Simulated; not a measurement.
**Si: varying the input**

Aim: change settings of a sound input for Si at random, sound and unsound, see how each run ends, and step back from each failure until it runs.

Program: an electronic-structure code. Level of theory: DFT PBE, scalar-relativistic, plane waves, PAW for the reference; the trials change it, as their inputs show. These are calculated values, not measurements.

25 further runs of the same task are left out: 9 that didn't finish, 16 set aside as unsound or not needed.

## 1. The system as given

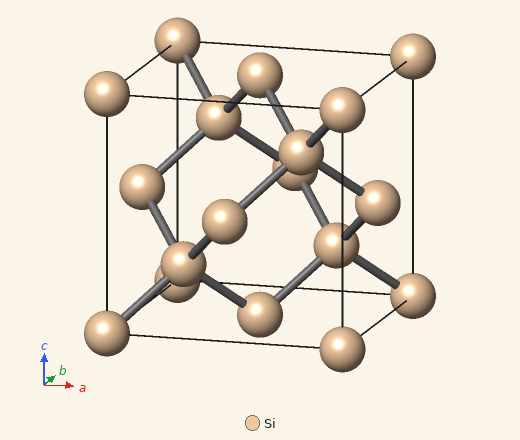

Start, viewed slightly off an axis; silicon light orange. Atoms on the faces are drawn again on the opposite ones. The cell drawn here is the conventional one.

As a file:

```cif
data_structure
_symmetry_space_group_name_H-M 'P 1'
_symmetry_Int_Tables_number 1
_cell_length_a 3.8493
_cell_length_b 3.8493
_cell_length_c 3.8493
_cell_angle_alpha 60.000
_cell_angle_beta 60.000
_cell_angle_gamma 60.000
_cell_volume 40.33
loop_
_atom_site_label
_atom_site_type_symbol
_atom_site_fract_x
_atom_site_fract_y
_atom_site_fract_z
_atom_site_occupancy
Si1 Si 0.25000 0.25000 0.25000 1
Si2 Si 0.00000 0.00000 0.00000 1
```

The structure comes from the Materials Project (structure only); it is used as listed.

## 2. The reference input

Input file input.yaml:

```yaml
crystal:
  lattice:
    - [0.0, 2.7218511865, 2.7218511865]
    - [2.7218511865, 0.0, 2.7218511865]
    - [2.7218511865, 2.7218511865, 0.0]
  atoms:
    - { symbol: Si, position: [0.25, 0.25, 0.25] }
    - { symbol: Si, position: [0.0, 0.0, 0.0] }
basis:
  ecutwfc: 420
kpoints:
  mp_grid: { grid: [8, 8, 8] }
hamiltonian:
  xc: pbe
scf:
  occupations: { method: gaussian, width: 0.1 }
output:
  forces: true
  stress: true
  eigenvalues: true
```

Its results, from an earlier run: -635.8070 eV/atom at zero smearing, pressure 1.34 GPa, largest force 0.000 eV/Å, gap on the mesh 0.63 eV, in 6 SCF cycles and 1.3 s.

Settings here are deliberately varied, not converged. Energies are extrapolated to zero smearing. Many trials also carry a cap on SCF cycles, which stays when other changes are undone.

## 3. Trial 1

Changes to input.yaml since step 2:

```diff
@@ -15,3 +15,3 @@
 scf:
-  occupations: { method: gaussian, width: 0.1 }
+  occupations: { method: fermi_dirac, width: "0.005 Ry" }
 output:
```

On the command line:

```console
$ dft run input.yaml --threads 1 --pin off --max-ram 1331MiB --backend cpu --events-out ev --progress --plain --runs-dir out
```

Standard output:

```text
[... 30 lines left out ...]
SCF 1 converged in 6 iterations: F = -1271.614064 eV  dr2 = 6.96e-12
SCF converged after 6 iterations
Free energy (F): -1271.614064 eV
Harris-Foulkes:  -1271.614064 eV  (|F-HF|=9.09e-13)
Internal energy: -1271.613897 eV  (E = F + TS)
E sigma→0 (E₀):  -1271.613980 eV
Entropy (-TS):   -0.000167 eV (-0.084 meV/atom)
Fermi energy:    6.439653 eV
--- Per-component energies (eV) ---
  E_band       = 8.902675
  E_kinetic    = 80.629406
  E_local      = -55.274309  (includes V_loc(G=0)·N_el)
  E_nonlocal   = 51.928187
  E_hartree    = 15.011295
  E_xc         = -110.333026
  E_vxc        = -93.430603  (∫ρ·V_xc dr)
  E_paw        = -1025.589502  (= ΣΔE_a)
  E_vpaw       = -4.972622  (= ΣTr[D̂ρ^β])
  E_aug_tail   = 0.000012  (compensation charges beyond the density's cutoff)
  E_ewald      = -227.985960
  E_smearing   = -0.000167  (= −TS)
  E_closure    = 0.000000  (closes the sum)
  Σ components = -1271.614064   (vs F -1271.614064, Δ=0.00e0)
--- Forces (eV/Å), atoms counted from 1 ---
  atom   1  Si    -0.00000000    -0.00000000     0.00000000
  atom   2  Si    -0.00000000    -0.00000000     0.00000000
  max |Σ_I F_I| component: 3.70e-17 eV/Å
--- Stress (GPa, compression-positive) ---
        1.341555       0.000000      -0.000000
        0.000000       1.341555      -0.000000
       -0.000000      -0.000000       1.341555
  P = ⅓ Tr σ = 1.3416 GPa (13.416 kbar)
--- Band table (eV; the first three rows and the last of 29) ---
  k-point 0: bands = ["-5.7568", "6.1557", "6.1557", "6.1557", "8.7131", "8.7131", "8.7131", "9.4375"]
  k-point 1: bands = ["-5.5539", "4.5592", "5.8687", "5.8687", "8.6345", "9.1345", "9.1345", "10.8016"]
  k-point 2: bands = ["-4.9621", "2.2421", "5.4005", "5.4005", "8.1575", "9.6529", "9.6529", "13.0137"]
  k-point 28: bands = ["-1.4778", "-1.4778", "2.3346", "2.3346", "10.4236", "10.4236", "11.1304", "11.1304"]
```

Run time: 1.3 s. Hardware: 1 thread of Arm Neoverse N1, shared host; peak memory 0.27 GiB.

The run converges in 6 SCF iterations on 29 irreducible k-points: energy 0.03 meV per atom above the reference, pressure 1.34 GPa, gap between the k-points 0.63 eV.

## 4. Trial 2

Changes to input.yaml since step 2:

```diff
@@ -8,4 +8,3 @@
     - { symbol: Si, position: [0.0, 0.0, 0.0] }
-basis:
-  ecutwfc: 420
+basis: {}
 kpoints:
@@ -14,2 +13,3 @@
   xc: pbe
+  pseudopotentials: { kind: nc }
 scf:
```

On the command line:

```console
$ dft run input.yaml --threads 1 --pin off --max-ram 1331MiB --backend cpu --events-out ev --progress --plain --runs-dir out
```

Standard output, shortened:

```text
Warning: RAYON_NUM_THREADS=1 ignored (pool sized by the plan → 1); use --threads N
[...]
Pseudopotentials: kind: nc
Pseudopotential: Si, nc, valence charge 4, recommended cutoff 489.804952 eV (normal), Si.nc.paw
Functional definition: PBE
[...]
Crystal: 2 atoms, lattice volume = 40.330 Å³
Basis set: ecut = 489.804952 eV, 965 PW (Γ), exchange–correlation on 60×60×60 points (8 copies of the dense FFT grid, shifted against one another)
Bands: 8, of which v1, the nominal top of the filled ones, is band 4 counted from 1 (3 counted from 0)
Symmetry: 48 space group operations
Space group: Fd-3m (ITA 227), of the structure as read, at distance tolerance 3.4e-5 Å
k-points: 29 of 512
[...]
SCF iter   1: F=—  HF=-230.404056 eV  |F-HF|=—  |Δ(HF+E_count)|=         —  Δρ=4.55e-2  dr2=7.62e-1  ethr=3.10e-3  ⟨swp⟩=6.3  Hψ=2102  notcnv=0
[...]
SCF iter   6: F=-230.236654 eV  HF=-230.236654 eV  |F-HF|=6.03e-9  |Δ(HF+E_count)|=   1.91e-7  Δρ=3.06e-6  dr2=4.39e-9  ethr=1.25e-9  ⟨swp⟩=6.9  Hψ=1406  notcnv=0
[...]
SCF converged after 6 iterations
Free energy (F): -230.236654 eV
[...]
E sigma→0 (E₀):  -230.236654 eV
Entropy (-TS):   -0.000000 eV (-0.000 meV/atom)
Fermi energy:    6.466924 eV
[...]
--- Forces (eV/Å), atoms counted from 1 ---
  atom   1  Si    -0.00000000     0.00000000     0.00000000
  atom   2  Si     0.00000000    -0.00000000    -0.00000000
[...]
--- Stress (GPa, compression-positive) ---
        1.302678      -0.000000       0.000000
       -0.000000       1.302678       0.000000
       -0.000000       0.000000       1.302678
  P = ⅓ Tr σ = 1.3027 GPa (13.027 kbar)
--- Band table (eV; the first three rows and the last of 29) ---
  k-point 0: bands = ["-5.7582", "6.1608", "6.1608", "6.1608", "8.7122", "8.7122", "8.7122", "9.4229"]
[...]
```

Run time: 1.2 s. Hardware: 1 thread of Arm Neoverse N1, shared host; peak memory 0.24 GiB.

The run converges in 6 SCF iterations on 29 irreducible k-points: pressure 1.30 GPa, gap between the k-points 0.62 eV.

## 5. Trial 3

Input file input.yaml:

```yaml
crystal:
  lattice:
    - [0.0, 2.7218511865, 2.7218511865]
    - [2.7218511865, 0.0, 2.7218511865]
    - [2.7218511865, 2.7218511865, 0.0]
  atoms:
    - { symbol: Si, position: [0.2408150746, 0.2591849254, 0.2591849254] }
    - { symbol: Si, position: [0.0, 0.0, 0.0] }
basis:
  ecutwfc: 570
  precision: f64
kpoints:
  mp_grid: { kspacing: 1.4 }
hamiltonian:
  xc: pbe
scf:
  occupations: { method: fermi_dirac, width: "600 K" }
  self_checks: high
output:
  forces: true
  stress: true
  eigenvalues: true
```

On the command line:

```console
$ dft run input.yaml --threads 1 --pin off --max-ram 1331MiB --backend cpu --events-out ev --progress --plain --runs-dir out
```

Standard output, shortened:

```text
[...]
SCF converged after 6 iterations
Free energy (F): -1269.057828 eV
[...]
E sigma→0 (E₀):  -1269.053298 eV
Entropy (-TS):   -0.009058 eV (-4.529 meV/atom)
Fermi energy:    6.795995 eV
[...]
--- Forces (eV/Å), atoms counted from 1 ---
  atom   1  Si    -0.72524994     0.00000000    -0.00000000
  atom   2  Si     0.72524994    -0.00000000    -0.00000000
[...]
--- Stress (GPa, compression-positive) ---
        8.817558      -0.000000      -0.000000
        0.000000       9.073429      -2.614079
       -0.000000      -2.614079       9.073429
  P = ⅓ Tr σ = 8.9881 GPa (89.881 kbar)
--- Band table (eV; the first three rows and the last of 5) ---
  k-point 0: bands = ["-5.5253", "6.2140", "6.4502", "6.6742", "8.7443", "8.8766", "9.0253", "9.7428"]
[...]
```

Run time: 0.83 s. Hardware: 1 thread of Arm Neoverse N1, shared host; peak memory 0.26 GiB.

The run converges in 6 SCF iterations on 5 irreducible k-points: energy 1.28 eV per atom above the reference, pressure 8.99 GPa, largest force 0.725 eV/Å, gap between the k-points 0.26 eV.

## 6. Trial 4

Changes to input.yaml since step 2:

```diff
@@ -9,9 +9,13 @@
 basis:
-  ecutwfc: 420
+  ecutwfc: "15 Ha"
 kpoints:
-  mp_grid: { grid: [8, 8, 8] }
+  mp_grid: { grid: [4, 4, 4], shift: [0.5, 0.5, 0.5] }
 hamiltonian:
   xc: pbe
+  dispersion: ts
 scf:
-  occupations: { method: gaussian, width: 0.1 }
+  occupations: { method: methfessel_paxton, width: "0.02 Ry" }
+  mixing: { ndim: 6 }
+  initial_density: { chi_scale: 0, normalization: atom }
+  max_iter: 53
 output:
```

On the command line:

```console
$ dft run input.yaml --threads 1 --pin off --max-ram 1331MiB --backend cpu --events-out ev --progress --plain --runs-dir out
```

Standard output:

```text
Error: YAML parse error: error: line 15 column 15: hamiltonian.dispersion: `ts` is not `none`, `rvv10`, `d3bj`, `d3bjatm`, `d4` or a map `{method: …, s8: …, a1: …, a2_bohr: …}` (numbers without units, a2 in bohr) or `{method: …, functional: …}`
  --> <input>:15:15
   |
13 | hamiltonian:
14 |   xc: pbe
15 |   dispersion: ts
   |               ^ hamiltonian.dispersion: `ts` is not `none`, `rvv10`, `d3bj`, `d3bjatm`, `d4` or a map `{method: …, s8: …, a1: …, a2_bohr: …}` (numbers without units, a2 in bohr) or `{method: …, functional: …}`
16 | scf:
17 |   occupations: { method: methfessel_paxton, width: "0.02 Ry" }
   |
```

Wall time 0.02 s (1 thread of Arm Neoverse N1, shared host); peak memory 0.05 GiB.

The program refuses the input.

## 7. Trial 4, with the dispersion correction set back

Changes to input.yaml since step 6:

```diff
@@ -14,3 +14,2 @@
   xc: pbe
-  dispersion: ts
 scf:
```

On the command line:

```console
$ dft run input.yaml --threads 1 --pin off --max-ram 1331MiB --backend cpu --events-out ev --progress --plain --runs-dir out
```

Standard output, shortened:

```text
Warning: basis.ecutwfc = 408.17079368981996 eV is below the records' recommended 420 eV, and the density's cutoff is lower with it unless basis.ecutrho_ratio is high enough to keep the records' density cutoff: compare with a run at a higher cutoff
Warning: crystal.symmetry: narrowed to the stabiliser of the k-point mesh — unitary ops 48 → 12; excluded 36 operations that carry a point of the 4×4×4 mesh (shift [0.5, 0.5, 0.5]) off the mesh (the run samples exactly the mesh kpoints.mp_grid names, as under crystal.symmetry.detect: [...]
Warning: RAYON_NUM_THREADS=1 ignored (pool sized by the plan → 1); use --threads N
[...]
Pseudopotentials: kind: paw
Pseudopotential: Si, paw, valence charge 4, recommended cutoff 420 eV (normal), Si.paw
Functional definition: PBE
[...]
Crystal: 2 atoms, lattice volume = 40.330 Å³
Basis set: ecut = 408.17079368981996 eV, 749 PW (Γ), exchange–correlation on 54×54×54 points (8 copies of the dense FFT grid, shifted against one another)
Bands: 8, of which v1, the nominal top of the filled ones, is band 4 counted from 1 (3 counted from 0)
Symmetry: 12 space group operations
k-points: 10 of 64
[...]
SCF iter   1: F=—  HF=-1271.784288 eV  |F-HF|=—  |Δ(HF+E_count)|=         —  Δρ=4.58e-2  dr2=7.70e-1  ethr=3.10e-3  ⟨swp⟩=5.0  Hψ=631  notcnv=0
[...]
WARN: on these k-points the computed levels leave a gap of 1.1907 eV at the electron count, 4.4 widths of the methfessel_paxton smearing (0.2721 eV); against the step filling of these same bands (every level under the gap full, every level over it empty) smearing changes [...]
SCF converged after 6 iterations
Stability not checked: this state was not tested for a lower state beside it, because cold or Methfessel-Paxton smearing, or corrected tetrahedra, fill the levels in a way that the test cannot read (fill_not_monotonic; see scf.lower_state_search)
Free energy (F): -1271.614622 eV
[...]
E sigma→0 (E₀):  -1271.614831 eV
Entropy (-TS):   0.000837 eV (0.419 meV/atom)
Fermi energy:    6.448326 eV
Step filling:    the computed levels leave a gap of 1.1907 eV = 4.4 smearing widths at the electron count; against every level under it full and every level over it empty, smearing changes F+E_penalty+E_count by +0.082 meV and its σ→0 estimate by -0.128 meV
[...]
--- Forces (eV/Å), atoms counted from 1 ---
  atom   1  Si     0.02100853     0.02100853     0.02100853
  atom   2  Si    -0.02100853    -0.02100853    -0.02100853
[...]
--- Stress (GPa, compression-positive) ---
        1.335440      -1.018913      -1.018913
       -1.018913       1.335440      -1.018913
       -1.018913      -1.018913       1.335440
  P = ⅓ Tr σ = 1.3354 GPa (13.354 kbar)
--- Band table (eV; the first three rows and the last of 10) ---
  k-point 0: bands = ["-5.5540", "4.5630", "5.8678", "5.8678", "8.6241", "9.1357", "9.1357", "10.8068"]
[...]
```

It took 0.7 s on 1 thread of Arm Neoverse N1, shared host; peak memory 0.24 GiB.

The run converges in 6 SCF iterations on 10 irreducible k-points: energy 0.40 meV per atom below the reference, pressure 1.34 GPa, largest force 0.036 eV/Å, gap between the k-points 1.19 eV. It warns that the cutoff lies under the recommended one; that the mesh lowers the symmetry.

## 8. Trial 5

Changes to input.yaml since step 2:

```diff
@@ -6,3 +6,3 @@
   atoms:
-    - { symbol: Si, position: [0.25, 0.25, 0.25] }
+    - { symbol: Si, position: [0.2867397015, 0.2867397015, 0.2132602985] }
     - { symbol: Si, position: [0.0, 0.0, 0.0] }
@@ -11,3 +11,3 @@
 kpoints:
-  mp_grid: { grid: [8, 8, 8] }
+  mp_grid: { grid: [1, 5, 3], shift: [0, 0, 0.5] }
 hamiltonian:
```

On the command line:

```console
$ dft run input.yaml --threads 1 --pin off --max-ram 1331MiB --backend cpu --events-out ev --progress --plain --runs-dir out
```

Standard output, shortened:

```text
Warning: crystal.symmetry: narrowed to the stabiliser of the k-point mesh — unitary ops 8 → 2; excluded 6 operations that carry a point of the 1×5×3 mesh (shift [0, 0, 0.5]) off the mesh (the run samples exactly the mesh kpoints.mp_grid names, as under crystal.symmetry.detect: false, and [...]
Warning: RAYON_NUM_THREADS=1 ignored (pool sized by the plan → 1); use --threads N
[...]
Pseudopotentials: kind: paw
Pseudopotential: Si, paw, valence charge 4, recommended cutoff 420 eV (normal), Si.paw
Functional definition: PBE
[...]
Crystal: 2 atoms, lattice volume = 40.330 Å³
Basis set: ecut = 420 eV, 749 PW (Γ), exchange–correlation on 54×54×54 points (8 copies of the dense FFT grid, shifted against one another)
Bands: 8, of which v1, the nominal top of the filled ones, is band 4 counted from 1 (3 counted from 0)
Symmetry: 2 space group operations
k-points: 8 of 15
[...]
SCF iter   1: F=—  HF=-1268.724094 eV  |F-HF|=—  |Δ(HF+E_count)|=         —  Δρ=2.35e-2  dr2=1.95e-1  ethr=1.77e-3  ⟨swp⟩=5.6  Hψ=552  notcnv=0
[...]
SCF iter   6: F=-1268.708722 eV  HF=-1268.708722 eV  |F-HF|=1.99e-9  |Δ(HF+E_count)|=   2.11e-7  Δρ=2.64e-6  dr2=3.43e-9  ethr=1.25e-9  ⟨swp⟩=5.5  Hψ=348  notcnv=0
[...]
SCF converged after 6 iterations
Free energy (F): -1268.708722 eV
[...]
E sigma→0 (E₀):  -1268.708722 eV
Entropy (-TS):   -0.000000 eV (-0.000 meV/atom)
Fermi energy:    6.702722 eV
[...]
--- Forces (eV/Å), atoms counted from 1 ---
  atom   1  Si    -0.30984911    -0.64892882    -2.98362544
  atom   2  Si     0.30984911     0.64892882     2.98362544
[...]
--- Stress (GPa, compression-positive) ---
        8.956084      -8.496438      -2.795246
       -8.496451      12.932363       8.407991
       -2.795259       8.407990      10.301555
  P = ⅓ Tr σ = 10.7300 GPa (107.300 kbar)
--- Band table (eV; the first three rows and the last of 8) ---
  k-point 0: bands = ["-5.3187", "4.2032", "5.0568", "6.3436", "8.3416", "8.9845", "9.9264", "11.7985"]
[...]
```

Run time: 0.72 s. Hardware: 1 thread of Arm Neoverse N1, shared host; peak memory 0.26 GiB.

The run converges in 6 SCF iterations on 8 irreducible k-points: energy 1.45 eV per atom above the reference, pressure 10.73 GPa, largest force 3.069 eV/Å, gap between the k-points 0.72 eV. It warns that the mesh lowers the symmetry.

## 9. Trial 6

Input file input.yaml:

```yaml
crystal:
  lattice:
    - [0.0, 2.7218511865, 2.7218511865]
    - [2.7218511865, 0.0, 2.7218511865]
    - [2.7218511865, 2.7218511865, 0.0]
  atoms:
    - { symbol: Si, position: [0.25, 0.25, 0.25] }
    - { symbol: Si, position: [0.0, 0.0, 0.0] }
total_charge: -2
basis:
  ecutwfc: 420
kpoints:
  mp_grid: { grid: [2, 2, 2], shift: [0.25, 0.25, 0.25] }
hamiltonian:
  xc: revpbe
scf:
  occupations: { method: methfessel_paxton, width: "0.005 Ry" }
  n_extra_bands: 2
  max_iter: 100
output:
  forces: true
  stress: true
  eigenvalues: true
  dos: { projected: true }
```

On the command line:

```console
$ dft run input.yaml --threads 1 --pin off --max-ram 1331MiB --backend cpu --events-out ev --progress --plain --runs-dir out
```

Standard output, shortened:

```text
Warning: crystal.symmetry: narrowed to the stabiliser of the k-point mesh — unitary ops 48 → 12; excluded 36 operations that carry the 2×2×2 mesh (shift [0.25, 0.25, 0.25]) neither onto itself nor onto its reverse (the run samples exactly the mesh kpoints.mp_grid names, as under [...]
Warning: RAYON_NUM_THREADS=1 ignored (pool sized by the plan → 1); use --threads N
scf.n_extra_bands = 2 over 5 filled bands (N_el = 10.0): the run solves 7 bands
[...]
Pseudopotentials: kind: paw
Pseudopotential: Si, paw, valence charge 4, recommended cutoff 420 eV (normal), Si.paw
Functional definition: revPBE
[...]
Crystal: 2 atoms, lattice volume = 40.330 Å³
Basis set: ecut = 420 eV, 749 PW (Γ), exchange–correlation on 54×54×54 points (8 copies of the dense FFT grid, shifted against one another)
Bands: 7, of which v1, the nominal top of the filled ones, is band 5 counted from 1 (4 counted from 0)
Symmetry: 12 space group operations
k-points: 4 of 8
[...]
SCF iter   1: F=—  HF=-1260.845337 eV  |F-HF|=—  |Δ(HF+E_count)|=         —  Δρ=4.82e-2  dr2=1.73e0  ethr=1.77e-3  ⟨swp⟩=5.0  Hψ=231  notcnv=0
[...]
SCF iter   7: F=-1260.252863 eV  HF=-1260.252863 eV  |F-HF|=1.44e-9  |Δ(HF+E_count)|=   7.59e-8  S|Δr|=    0.00e0  Δρ=1.99e-6  dr2=2.70e-9  ethr=1.00e-9  ⟨swp⟩=4.0  Hψ=99  notcnv=0
[...]
SCF converged after 7 iterations
Stability not checked: this state was not tested for a lower state beside it, because cold or Methfessel-Paxton smearing, or corrected tetrahedra, fill the levels in a way that the test cannot read (fill_not_monotonic; see scf.lower_state_search)
Free energy (F): -1260.252863 eV
[...]
E sigma→0 (E₀):  -1260.251275 eV
Entropy (-TS):   -0.006350 eV (-3.175 meV/atom)
Fermi energy:    7.662304 eV
[...]
--- Forces (eV/Å), atoms counted from 1 ---
  atom   1  Si     0.40033346     0.40033346     0.40033346
  atom   2  Si    -0.40033346    -0.40033346    -0.40033346
[...]
--- Stress (GPa, compression-positive) ---
      -13.424394      -3.537258      -3.537258
       -3.537258     -13.424394      -3.537258
       -3.537258      -3.537258     -13.424394
  P = ⅓ Tr σ = -13.4244 GPa (-134.244 kbar)
--- Band table (eV) ---
  k-point 0: bands = ["-6.0994", "4.0511", "5.5165", "5.5165", "8.1210", "8.5598", "8.5598"]
[...]
```

Wall time 0.76 s (1 thread of Arm Neoverse N1, shared host); peak memory 0.26 GiB.

The run converges in 7 SCF iterations on 4 irreducible k-points: pressure -13.42 GPa (with the neutralising background of the charged cell), largest force 0.693 eV/Å, no gap on the mesh. It warns that the mesh lowers the symmetry. Forces of this functional on these PAW sets can be off by 10 %.

## 10. Trial 7

Input file input.yaml:

```yaml
crystal:
  lattice:
    - [0.0, 2.7218511865, 2.7218511865]
    - [2.7218511865, 0.0, 2.7218511865]
    - [2.7218511865, 2.7218511865, 5.443702373]
  atoms:
    - { symbol: Si, position: [0.25, 0.25, 0.25] }
    - { symbol: Si, position: [0.0, 0.0, 0.0] }
basis:
  ecutwfc: "34 Ry"
kpoints:
  mp_grid: { kspacing: 0.35 }
hamiltonian:
  xc: pbe
  hubbard: { sites: [{ species: Si, l: p, u_eff: 3.0, u: 4.0 }] }
scf:
  occupations: { method: gaussian, width: 0.1 }
  mixing: { algorithm: anderson, beta: 0.11 }
  initial_density: { chi_scale: 0, normalization: atom }
  max_iter: 69
output:
  forces: true
  stress: true
  eigenvalues: true
```

On the command line:

```console
$ dft run input.yaml --threads 1 --pin off --max-ram 1331MiB --backend cpu --events-out ev --progress --plain --runs-dir out
```

Standard output:

```text
Error: invalid value for `crystal.lattice`: the lattice is degenerate (Ω = 0 Å³): its volume is under 1e-10 Å³
```

It took 0.02 s on 1 thread of Arm Neoverse N1, shared host; peak memory 0.05 GiB.

The program refuses the input.

## 11. Trial 7, with the structure set back

Changes to input.yaml since step 10:

```diff
@@ -4,3 +4,3 @@
     - [2.7218511865, 0.0, 2.7218511865]
-    - [2.7218511865, 2.7218511865, 5.443702373]
+    - [2.7218511865, 2.7218511865, 0.0]
   atoms:
```

On the command line:

```console
$ dft run input.yaml --threads 1 --pin off --max-ram 1331MiB --backend cpu --events-out ev --progress --plain --runs-dir out
```

Standard output:

```text
Error: inconsistent input (hamiltonian.hubbard.sites[].u_eff, hamiltonian.hubbard.sites[].u, hamiltonian.hubbard.sites[].exx): hamiltonian.hubbard: set exactly one of `u_eff:` (Dudarev), `u:`/`j:` (Liechtenstein), or `exx:` (on-site exact exchange) on an entry
```

It took 0.07 s on 1 thread of Arm Neoverse N1, shared host; peak memory 0.08 GiB.

The program refuses the input.

(Continued in part 2 of 2.)
